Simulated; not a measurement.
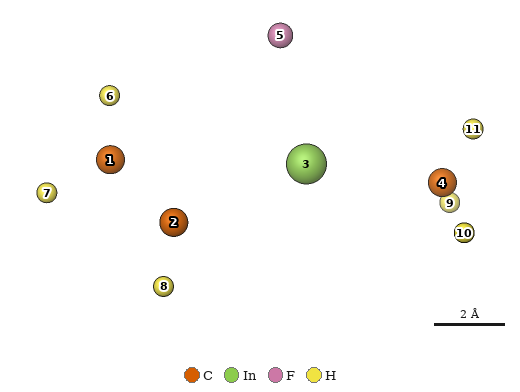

*The structure as given in the input (ball-and-stick view, seen on its broad side; atoms are numbered from 1 in the order of the input). Sticks are drawn by distance; a stretched bond gets none, so the picture shows separate pieces.*

# Single-point calculation, with input and output: C₃H₆FIn (charge +1)

System: C₃H₆FIn, charge +1, multiplicity 2.
Method: UKS SPW92/STO-3G.

Some settings of this run were made unusual or wrong on purpose. The geometry comes from this level: PBE0-D4/def2-TZVP. Figures and captions count atoms from 1; the log counts them from 0 in places.

### Input
```yaml
crystal:
  periodic: [false, false, false]
  atoms:
    - {symbol: C, position_ang: [-0.880554, 3.304876, 3.127543]}
    - {symbol: C, position_ang: [-2.209232, 1.628252, 1.620332]}
    - {symbol: In, position_ang: [0.519853, -0.607410, -0.681094]}
    - {symbol: C, position_ang: [1.118714, -3.189550, -3.614777]}
    - {symbol: F, position_ang: [3.825453, 0.139543, 0.989597]}
    - {symbol: H, position_ang: [0.840772, 3.372363, 3.786038]}
    - {symbol: H, position_ang: [-2.285329, 4.487140, 4.075853]}
    - {symbol: H, position_ang: [-4.012744, 1.794053, 1.167218]}
    - {symbol: H, position_ang: [1.058837, -2.155916, -5.061517]}
    - {symbol: H, position_ang: [-0.469644, -4.811132, -3.474181]}
    - {symbol: H, position_ang: [2.653349, -4.179705, -3.280252]}
basis:
  gaussian: {orbitals: STO-3G, point_charges: [{charge: 1.00, position_ang: [6.802, 0.735, -0.609]}]}
total_charge: 1
magnetization: {spin_polarized: true, initial_magnetization: 1}
hamiltonian: {xc: {name: SPW92}}
output: {forces: true}
```

Run on 4 threads of AMD EPYC, 15 GiB of memory available, shared host.

Launch command:
```bash
dft run in.yaml --threads 4 --pin off --events-out ev --progress --plain --max-ram 10444MiB
```

### Log
```
Functional definition: SPW92
  name "SPW92"
  cite "Dirac, Proc. Camb. Phil. Soc. 26, 376 (1930) doi:10.1017/S0305004100016108"
  cite "Slater, Phys. Rev. 81, 385 (1951) doi:10.1103/PhysRev.81.385"
  cite "Perdew & Wang, Phys. Rev. B 45, 13244 (1992) doi:10.1103/PhysRevB.45.13244"
  exchange = slater_x
  correlation = pw_c
684 factors; integrals over basis functions are off by at most 4.1e-5 eV
mean field evaluation 1: about -159463.3282 eV, gradient 1.3e2 eV
mean field evaluation 2: about -159689.9791 eV, gradient 2.1e1 eV
mean field evaluation 4: about -158745.3575 eV, gradient 1.3e2 eV
mean field evaluation 8: about -159712.9300 eV, gradient 8.7e1 eV
mean field evaluation 16: about -160282.8984 eV, gradient 1.0e1 eV
mean field evaluation 32: about -160287.6343 eV, gradient 7.0e-2 eV
mean field evaluation 64: about -160102.7704 eV, gradient 8.8e1 eV
mean field evaluation 96: about -160102.7778 eV, gradient 8.8e1 eV
mean field evaluation 128: about -160278.7289 eV, gradient 1.3e1 eV
mean field evaluation 160: about -160287.6315 eV, gradient 1.8e-1 eV
mean field evaluation 192: about -160286.4167 eV, gradient 3.8e0 eV
mean field evaluation 224: about -160287.5966 eV, gradient 3.3e-1 eV
mean field evaluation 256: about -160287.5280 eV, gradient 9.3e-1 eV
mean field -160287.63439883 eV, -5890.4619172961 hartree, gradient 5.3e-8 eV, S^2 2.227557; 12 other end points of the search recorded, 0 dependent functions left out
the calculation of the forces begins
reference -160287.63443618 eV, -5890.4619186686 hartree; 41, 40 occupied and 12, 13 virtual orbitals, 684 factors
Total energy: -160287.63443618 eV, -5890.4619186686 hartree
Atom 0 at    -0.880554     3.304876     3.127543 Å, force     0.096466     0.804362     1.696749 eV/Å
Atom 1 at    -2.209232     1.628252     1.620332 Å, force    -2.647228     1.374351    -0.008673 eV/Å
Atom 2 at     0.519853    -0.607410    -0.681094 Å, force     0.172747    -0.153494     0.029615 eV/Å
Atom 3 at     1.118714    -3.189550    -3.614777 Å, force     1.559239    -1.290092    -2.184959 eV/Å
Atom 4 at     3.825453     0.139543     0.989597 Å, force    -0.383344    -0.086449    -0.312467 eV/Å
Atom 5 at     0.840772     3.372363     3.786038 Å, force    -4.305985    -0.192455    -1.574442 eV/Å
Atom 6 at    -2.285329     4.487140     4.075853 Å, force     2.580144    -1.944795    -1.472982 eV/Å
Atom 7 at    -4.012744     1.794053     1.167218 Å, force     4.364572    -0.115491     1.282287 eV/Å
Atom 8 at     1.058837    -2.155916    -5.061517 Å, force     0.496315    -3.113770     3.937809 eV/Å
Atom 9 at    -0.469644    -4.811132    -3.474181 Å, force     1.729817     1.902463    -0.205200 eV/Å
Atom 10 at     2.653349    -4.179705    -3.280252 Å, force    -3.838590     2.787257    -1.244984 eV/Å
Dipole moment:    -0.967423     0.166703     0.021461 e Å
```

### What the run reported

```json
{"quantity": "outcome", "value": "converged"}
{"quantity": "total energy", "value": "−160287.6344 eV"}
{"quantity": "⟨S²⟩", "value": "2.228"}
{"quantity": "SCF solution under orbital rotations", "value": "stable"}
{"quantity": "largest force (length of the vector)", "value": "5.045 eV/Å"}
{"quantity": "wall time", "value": "2.8 s (CPU time 8.9 s)"}
{"quantity": "peak memory", "value": "0.13 GiB"}
```

### What went wrong

The input was spoiled on purpose: the coordinates are scaled as if typed in the wrong unit. The run converged all the same; its numbers are those of the faulty input and shouldn't be used. ⟨S²⟩ is 2.23 against 0.75 for a pure state: the solution is spin-contaminated.
